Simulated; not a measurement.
# ZnO (P6_3mc): F_O, q = −1, part 2 of 2

How does the lattice of ZnO (P6_3mc) respond to F_O at charge −1, and which states lie at the filling edge? The model is a cell of 72 host atoms with 1 O taken out and 1 F put in.

Plane-wave PAW DFT, r2SCAN; relaxation and single points of a defect supercell at fixed charge in a uniform background.

So far: Set-up; Geometry, r2SCAN.

### 2. Geometry, r2SCAN (continued)

Level of this step: plane-wave PAW DFT, r2SCAN; relaxation of all atoms of a defect supercell at fixed charge in a uniform background; PAW set soft_1.

Step by step:

| step | energy less that of the first step (eV) | largest force component (eV/Å) |
| --- | --- | --- |
| 1 | 0.0000 | 2.3100 |
| 2 | -0.9517 | 1.4470 |
| 3 | -1.7529 | 0.1196 |
| 4 | -1.7507 | 0.0710 |
| 5 | -1.7600 | 0.0369 |
| 6 | -1.7604 | 0.0029 |

Relaxation step 4 was tried and not accepted.

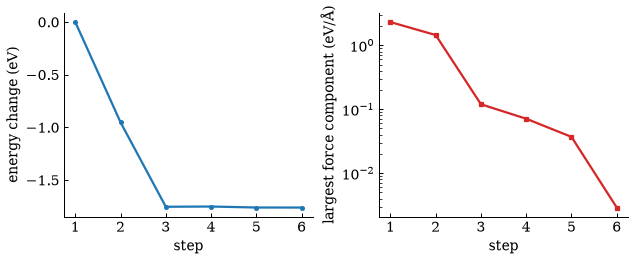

Energy and largest force along the relaxation.

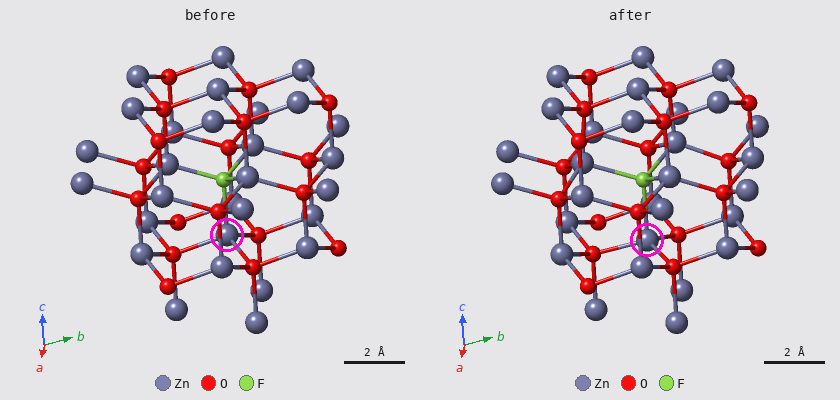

Before and after: the atoms that start within 5 Å of the centre. Zn33, which moves most, is ringed if it is among them.

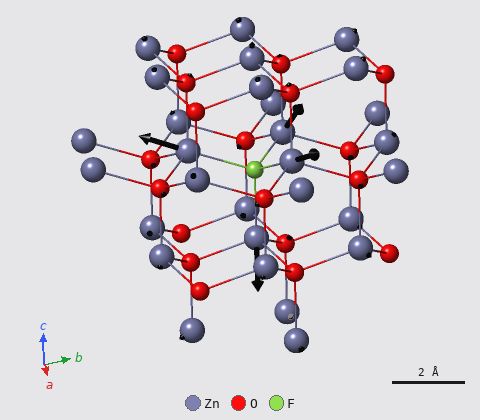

Displacements in the relaxation from the typed sites near the centre, exaggerated, the mean shift taken out; the longest in the cell stands for 0.20 Å.

The atoms that moved most (Å, from the sites as typed, ahead of the random displacement, the mean shift of all atoms taken out):

| atom | dx | dy | dz | length |
| --- | --- | --- | --- | --- |
| Zn33 | -0.003 | 0.001 | -0.196 | 0.196 |
| Zn62 | 0.150 | 0.084 | 0.064 | 0.184 |
| Zn30 | 0.003 | -0.168 | 0.061 | 0.179 |
| Zn38 | -0.137 | 0.079 | 0.060 | 0.169 |
| O39 | 0.003 | -0.002 | 0.028 | 0.029 |
| Zn37 | -0.004 | 0.001 | 0.027 | 0.028 |
| Zn26 | 0.001 | -0.019 | -0.012 | 0.023 |
| Zn58 | 0.016 | 0.007 | -0.012 | 0.022 |

The largest force component ends at 0.0029 eV/Å, within the tolerance of 0.02 eV/Å. The energy fell by 1.76 eV, counted from the randomly displaced start.

Neighbours of F35 at the end:

| atom | distance (Å) |
| --- | --- |
| Zn30 | 2.146 |
| Zn38 | 2.149 |
| Zn62 | 2.150 |
| Zn33 | 2.173 |
| O60 | 3.201 |
| O28 | 3.202 |
| O32 | 3.209 |
| O64 | 3.210 |
| O36 | 3.213 |
| O40 | 3.222 |
| O27 | 3.229 |
| O59 | 3.229 |
| O67 | 3.234 |
| O3 | 3.235 |
| O11 | 3.236 |
| O43 | 3.236 |

### 3. Levels and charges at this geometry

The relaxed structure is kept and the sampling changed to a 2×2×2 shifted mesh. This run also reports how far each state near the gap is spread.

The sampling is now a 2×2×2 shifted mesh.

Input file qm1.point/input.yaml:

```yaml
crystal:
  checkpoint: "../qm1.relax.run"
  host: checkpoint
total_charge: -1
basis:
  ecutwfc: 500
  xc_grid: 2
hamiltonian:
  xc: r2scan
  pseudopotentials: { kind: paw, paw: { folder: soft_1 } }
kpoints:
  mp_grid: { grid: [2, 2, 2], shift: [0.5, 0.5, 0.5] }
scf:
  occupations: { method: fermi_dirac, width: 0.01 }
  max_iter: 60
output:
  forces: true
  eigenvalues: true
  charged_corrections:
    epsilon: [5.3, 5.3, 5.34]
    static_epsilon: [10.07, 10.07, 10.93]
    defect_position: [0.555556, 0.444444, 0.439946]
  eigenstates: { localisation: true }
  populations: true
  band_densities: [{ bands: [v1, v1] }, { bands: [c1, c1] }]
  write_density: true
  write_potential: true
  volumetric_format: npy
  elf: true
checkpoint:
  read: "../qm1.relax.run"
  write: "../qm1.point.run"
  compress: false
  write_wavefunctions: false
  write_every: 100000
```

Launch:

```bash
> dft run input.yaml --threads 4 --pin off --max-ram 15073MiB --backend cpu --events-out ev --progress --plain --runs-dir out
```

Numbers of over 12 decimals in the logs are rounded to 6 here.

Output:

```text
[...]
crystal.checkpoint: the structure is that of <dir>, a `relax` run, at its step 6: its result, under r2scan at a charge of -1 e; 72 atoms read, 0 with a starting moment; crystal.structure_sha256 for this input is
[...]
Crystal: 72 atoms, lattice volume = 850.248 Å³
Basis set: ecut = 500 eV, 21561 PW (Γ), exchange–correlation on 144×144×160 points (8 copies of the dense FFT grid, shifted against one another)
Bands: 397, of which v1, the nominal top of the filled ones, is band 325 counted from 1 (324 counted from 0)
Symmetry: 1 space group operations
[...]
k-points: 4 of 8 (time reversal used)
[...]
Stability of the state it starts from, as read at its close in the unpolarized treatment: not read negative (Ritz values of 1 − χ₀K, real part plus size of imaginary part, from 1.1 to 1.2, by its mixing steps under no symmetry)
[...]
SCF iter   7: F=-140449.020723 eV  HF=-140449.020723 eV  |F-HF|=2.94e-8  |Δ(HF+E_count)|=   9.55e-9  Δρ=2.95e-6  dr2=5.65e-8  dr2_τ=5.56e-9  ethr=1.54e-11  ⟨swp⟩=10.5  Hψ=10336  notcnv=0
SCF 1 converged in 7 iterations: F = -140449.020723 eV  dr2 = 5.65e-8
[...]
SCF converged after 7 iterations
Free energy (F): -140449.020723 eV
[...]
Internal energy: -140449.020723 eV  (E = F + TS)
E sigma→0 (E₀):  -140449.020723 eV
Fermi energy:    9.813129 eV
[...]
--- Forces (eV/Å), atoms counted from 1 ---
  atom   1  Zn    -0.01681652    -0.00567366    -0.00282608
  atom   2  Zn     0.00601926    -0.01059400     0.00344783
  [... 25 atoms left out ...]
  atom  28  O      0.00869779     0.00885760     0.00561420
  [... 1 atom left out ...]
  atom  30  Zn     0.01693772    -0.01616939     0.00578059
  [... 1 atom left out ...]
  atom  32  O      0.01508002     0.00263629    -0.00716502
  atom  33  Zn    -0.00394304     0.00680064    -0.01264573
  [... 1 atom left out ...]
  atom  35  F     -0.00904551     0.00998190     0.00216082
  atom  36  O      0.01579597    -0.01731478     0.00161852
  [... 1 atom left out ...]
  atom  38  Zn    -0.00538481     0.01424312     0.00878341
  [... 21 atoms left out ...]
  atom  60  O      0.00745573    -0.01215756     0.00231389
  [... 1 atom left out ...]
  atom  62  Zn     0.00644079    -0.00443090     0.00239280
  [... 1 atom left out ...]
  atom  64  O      0.01214279    -0.00315071    -0.02609434
  [... 8 atoms left out ...]
  max |Σ_I F_I| component: 1.36e-2 eV/Å
[...]
F Makov-Payne    = n/a  (the rows are of the electrons' constant alone; dft place-levels tells what screens the charge)
[...]
--- Band table (eV) ---
[...]
[... further k-points left out ...]
--- Löwdin populations: 72 sites ---
  site symbol       q [e]
     0     Zn     10.5462
     1     Zn     10.5444
  [... 25 atoms left out ...]
    27      O      7.3259
  [... 1 atom left out ...]
    29     Zn     10.5715
  [... 1 atom left out ...]
    31      O      7.3246
    32     Zn     10.5667
  [... 1 atom left out ...]
    34      F      7.7537
    35      O      7.3259
  [... 1 atom left out ...]
    37     Zn     10.5727
  [... 21 atoms left out ...]
    59      O      7.3260
  [... 1 atom left out ...]
    61     Zn     10.5722
  [... 1 atom left out ...]
    63      O      7.3244
  [... 8 atoms left out ...]
  spilling = 0.009188 (of n_electrons = 650.000000)
--- Band densities, each state counted as filled ---
  window                                       electrons  max residual (eV)  cut levels
  bands: [v1, v1]                               2.000000             1.7e-9           0
  bands: [c1, c1]                               2.000000             1.5e-4           0
```

The job ended after 3.3 min (4 threads of Arm Neoverse V2, shared host; peak memory 7.4 GiB; 13 min of CPU time).

Under r2SCAN at a 2×2×2 shifted mesh the largest force component on this structure is 0.03 eV/Å.

From eigenstates.tsv, first k-point; energies on the run's zero. The participation number counts the atoms that a state is spread over, of 72; bands count from 0.

| spin | band | energy (eV) | occupation | participation | largest share on | share |
| --- | --- | --- | --- | --- | --- | --- |
| both | 319 | 6.493 | 2.00 | 55.9 | O15 | 0.03 |
| both | 320 | 6.503 | 2.00 | 52.9 | O15 | 0.03 |
| both | 321 | 6.512 | 2.00 | 53.3 | O31 | 0.04 |
| both | 322 | 6.645 | 2.00 | 56.5 | O55 | 0.03 |
| both | 323 | 6.723 | 2.00 | 54.7 | O23 | 0.03 |
| both | 324 | 9.433 | 2.00 | 70.2 | F35 | 0.02 |
| both | 325 | 10.272 | 0.00 | 55.8 | Zn62 | 0.03 |
| both | 326 | 10.354 | 0.00 | 58.8 | Zn38 | 0.03 |
| both | 327 | 10.591 | 0.00 | 68.4 | F35 | 0.02 |
| both | 328 | 11.193 | 0.00 | 55.6 | O7 | 0.03 |
| both | 329 | 11.295 | 0.00 | 57.4 | O52 | 0.03 |

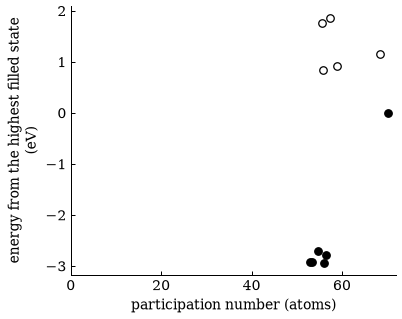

States next to the filling edge at the first k-point: energy against spread. Filled marks are occupied, open marks empty.

Under r2SCAN at the first k-point of a 2×2×2 shifted mesh, the highest filled state is spread over 70 of 72 atoms, and the lowest empty one, 0.84 eV above it, is spread over 56 of 72 atoms.

Löwdin populations of the atoms near the centre, and their excess over far atoms of the same element, which can also hold differences between inequivalent host sites (the log counts sites from 0):

| atom | distance from the centre (Å) | electrons | excess |
| --- | --- | --- | --- |
| F35 | 0.01 | 7.754 | - |
| Zn30 | 2.14 | 10.572 | 0.022 |
| Zn38 | 2.15 | 10.573 | 0.023 |
| Zn62 | 2.16 | 10.572 | 0.023 |
| Zn33 | 2.17 | 10.567 | 0.017 |
| O28 | 3.20 | 7.326 | -0.001 |
| O60 | 3.20 | 7.326 | -0.001 |
| O36 | 3.21 | 7.326 | -0.001 |

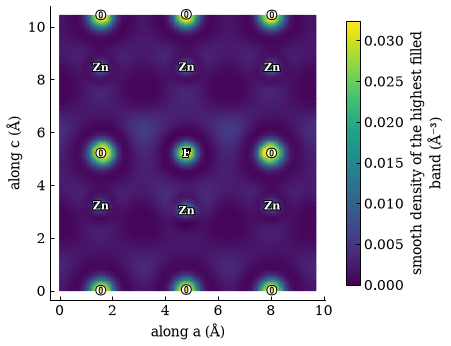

Smooth density of the highest filled band in the ac plane at fractional y = 0.444, through the centre, with atoms of Zn and O and F within 0.45 Å of it.

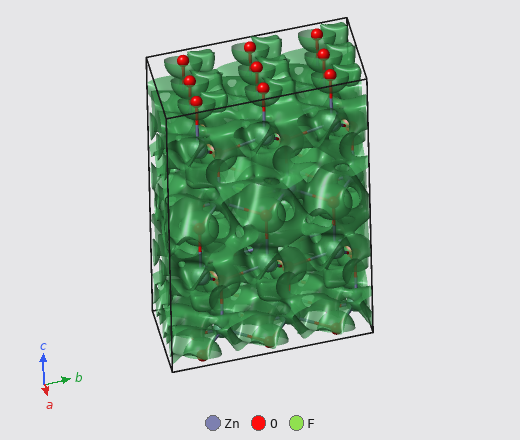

Surface of smooth density of the highest filled band = 0.002 Å⁻³, which holds about 70 % of the integral of its size.

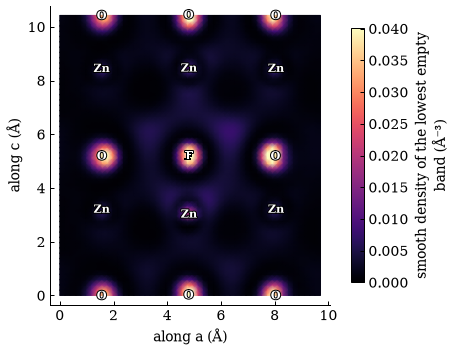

Smooth density of the lowest empty band in the ac plane at fractional y = 0.444, through the centre, with atoms of Zn and O and F within 0.45 Å of it.

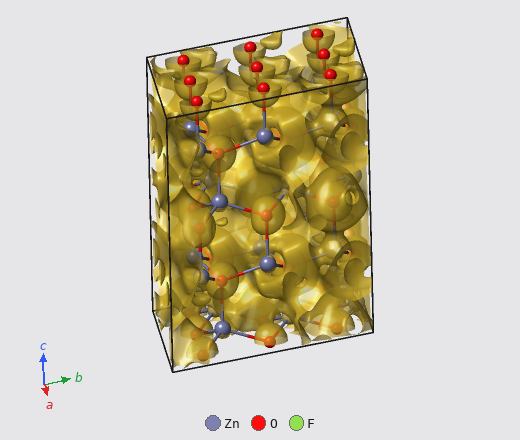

Surface of smooth density of the lowest empty band = 0.0021 Å⁻³, which holds about 70 % of the integral of its size.

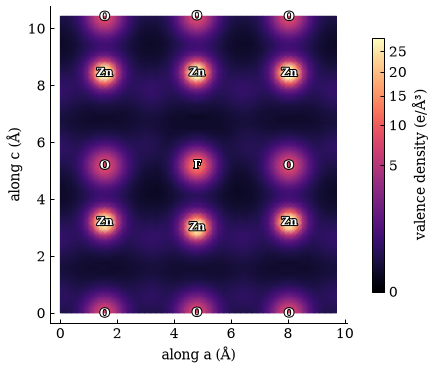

Valence density in the ac plane at fractional y = 0.444, through the centre, with atoms of Zn and O and F within 0.45 Å of it. It is the smooth field of the valence electrons, not physical close to the nuclei. The colour scale is stretched toward low values.

From the caveats of place-levels on the r2SCAN run of this state at a 2×2×2 shifted mesh, each cut to its opening words:

- charge −1: it parts from the run at its places by a charge that spreads by about 3.4 Å along one vector (1.5 Å or more is wide), by its potential at epsilon [5.3, 5.3, [...]
- charge −1: a band-filling correction moves a carrier to the host's band edge, which changes its energy by -1.853 eV
- charge −1: its alignment with the host at atomic sites is doubtful: the mean over the far sites moves by -0.0786 eV from their farther parts to their nearer, more than [...]

### 4. Outcome

| Item | Value |
| --- | --- |
| charge | −1 |
| total moment | none, the run has no spin polarisation |
| energy gained in the first finished relaxation of this state as set up | 1.76 eV, from the randomly displaced start |
| largest displacement from the ideal sites | 0.20 Å |
| neighbours of F35 | Zn 2.15, Zn 2.15, Zn 2.15, Zn 2.17, O 3.20, O 3.20, O 3.21, O 3.21, O 3.21, O 3.22, O 3.23, O 3.23, O 3.23, O 3.23 Å |
| move of F35 off its site | 0.01 Å |
| highest filled state at the first k-point | spread over 70 of 72 atoms |
| lowest empty state at the first k-point | 0.84 eV above it, spread over 56 of 72 atoms |

**Reading.** At charge −1 the cell relaxes by 1.76 eV from its start (a figure that depends in part on that start) in its first finished relaxation; after the last one (r2SCAN) atoms stand up to 0.20 Å from the ideal sites; at the first k-point the highest filled state is spread over 70 of 72 atoms and the lowest empty one lies 0.84 eV above it. place-levels (r2SCAN) holds charge −1 at 0 μB (lowest) and 2 μB (1.05 eV over the lowest), and puts (0/−1) at 1.26 eV (with band filling) above the valence top, with a gap of 1.23 eV. The energy fell by 1.760 eV from the randomly displaced start; against the sites as typed, Zn33 ends farthest off, by 0.20 Å, once the mean shift is taken out. Against a neutral run at the same places, place-levels reads the difference in charge as wide (3.42 Å where it is widest against the cell, wide from 1.46 Å); the carrier so read can be that of either run. Under r2SCAN at a 2×2×2 shifted mesh, the place-levels run that reads this state adds a band-filling term of -1.85 eV, which it does where it finds carriers beyond a band edge of the host. What this leaves open: r2SCAN makes the gap too small and tends to spread out bound carriers.

[Logs are printed without paths, hosts, clocks, repeated set-up lines and the standing remarks that a program may print on its own settings, such as how far it seeks lower states.]

[Hosts, paths, dates, database ids (printed as entryN), source tags and the programs' standing remarks are cut or masked in the printed files.]

[A defect's name tells the site on which it was built; relaxed atoms can leave that site.]

[For some hosts the program warned that the k-mesh of the response run may be too coarse for force constants and the static dielectric constant; such warnings are not shown here.]
